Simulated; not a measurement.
# Ta12CN12O: the cost of one run

Computed with an electronic-structure code (DFT PBE+D3(BJ), scalar-relativistic, plane waves, PAW, unless a step's input says otherwise).

2 further runs of the same task are left out: 2 set aside as unsound or not needed.

### 1 Starting point

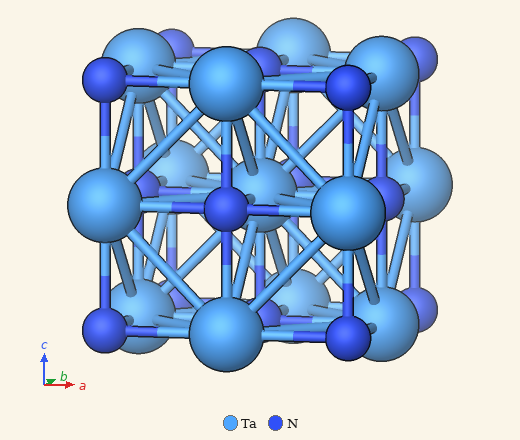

The starting structure, seen slightly off an axis (tantalum blue, nitrogen blue). Atoms on the faces are drawn again on the opposite ones. The cell drawn here is the conventional one.

Coordinates:

```
Ta N
1.0
     0.00000    2.19209    2.19209
     2.19209    0.00000    2.19209
     2.19209    2.19209    0.00000
Ta N
1 1
Direct
  0.50000 0.50000 0.50000
  0.00000 0.00000 0.00000
```

It is the result of an earlier relaxation at this level (volume 10.53 Å³/atom; gap on the mesh: none (metal)).

### 2 Setting up the map

Atoms count from 1 in the order of the input.

CO (O end down) is moved over the surface cell at a fixed height above a rigid substrate; the origin of the map has the adsorbate above N21; the height is held at 3.30 Å.

- position of O25 along the first surface vector, from above N21: 6 values from 0.000 to 0.833, periodic
- position of O25 along the second surface vector, from above N21: 6 values from 0.000 to 0.833, periodic

Nothing else is relaxed. Points are written as (first, second).

The two vectors of the plane (Å): (3.100, 0.000, 0.000); (0.000, 3.100, 0.000).

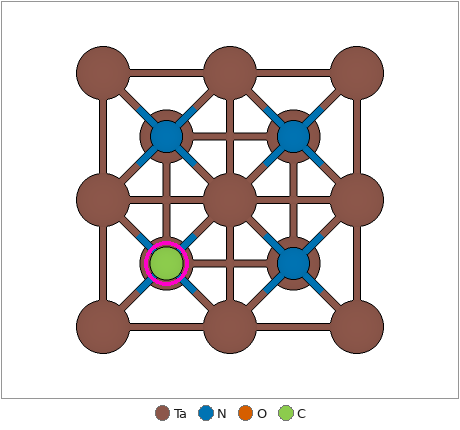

The geometry at (0/6, 0/6) of the map's two axes. Rings mark the moved atoms.

### 3 The run at (0/6, 0/6) of the map's two axes

A dipole layer in the vacuum cancels the field that periodic copies would set up if the slab's two faces differ.

input.yaml reads:

```yaml
crystal:
  lattice:
    - [6.2001725115, 0.0, 0.0]
    - [0.0, 6.2001725115, 0.0]
    - [0.0, 0.0, 23.6408372278]
  atoms:
    - { symbol: Ta, position: [0.0, 0.0, 0.1691987454] }
    - { symbol: Ta, position: [0.0, 0.5, 0.1691987454] }
    - { symbol: Ta, position: [0.5, 0.0, 0.1691987454] }
    - { symbol: Ta, position: [0.5, 0.5, 0.1691987454] }
    - { symbol: "N", position: [0.25, 0.25, 0.1691987454] }
    - { symbol: "N", position: [0.25, 0.75, 0.1691987454] }
    - { symbol: "N", position: [0.75, 0.25, 0.1691987454] }
    - { symbol: "N", position: [0.75, 0.75, 0.1691987454] }
    - { symbol: Ta, position: [0.25, 0.25, 0.263914847] }
    - { symbol: Ta, position: [0.25, 0.75, 0.263914847] }
    - { symbol: Ta, position: [0.75, 0.25, 0.263914847] }
    - { symbol: Ta, position: [0.75, 0.75, 0.263914847] }
    - { symbol: "N", position: [0.0, 0.0, 0.2596240253] }
    - { symbol: "N", position: [0.0, 0.5, 0.2596240253] }
    - { symbol: "N", position: [0.5, 0.0, 0.2596240253] }
    - { symbol: "N", position: [0.5, 0.5, 0.2596240253] }
    - { symbol: Ta, position: [0.0, 0.0, 0.3497991444] }
    - { symbol: Ta, position: [0.0, 0.5, 0.3497991444] }
    - { symbol: Ta, position: [0.5, 0.0, 0.3497991444] }
    - { symbol: Ta, position: [0.5, 0.5, 0.3497991444] }
    - { symbol: "N", position: [0.25, 0.25, 0.3633897203] }
    - { symbol: "N", position: [0.25, 0.75, 0.3633897203] }
    - { symbol: "N", position: [0.75, 0.25, 0.3633897203] }
    - { symbol: "N", position: [0.75, 0.75, 0.3633897203] }
    - { symbol: O, position: [0.25, 0.25, 0.5029786853] }
    - { symbol: C, position: [0.25, 0.25, 0.5516233246] }
basis:
  ecutwfc: 420
kpoints:
  mp_grid: { grid: [5, 5, 1] }
hamiltonian:
  xc: pbe
  pseudopotentials: { kind: paw, paw: { folder: soft_1 } }
  dispersion: d3bj
scf:
  occupations: { method: gaussian, width: 0.1 }
output:
  forces: true
  eigenvalues: true
efield:
  axis: 3
  dipole_correction: true
  ramp_width: 0.04
```

On the command line:

```sh
$ dft run input.yaml --threads 4 --pin off --max-ram 12288MiB --backend cpu --events-out ev --progress --plain --runs-dir out
```

Q: Estimate wall time and peak memory on 4 threads of Arm Neoverse V2, shared host.

About 30 s, with a peak of 2.5 GiB.
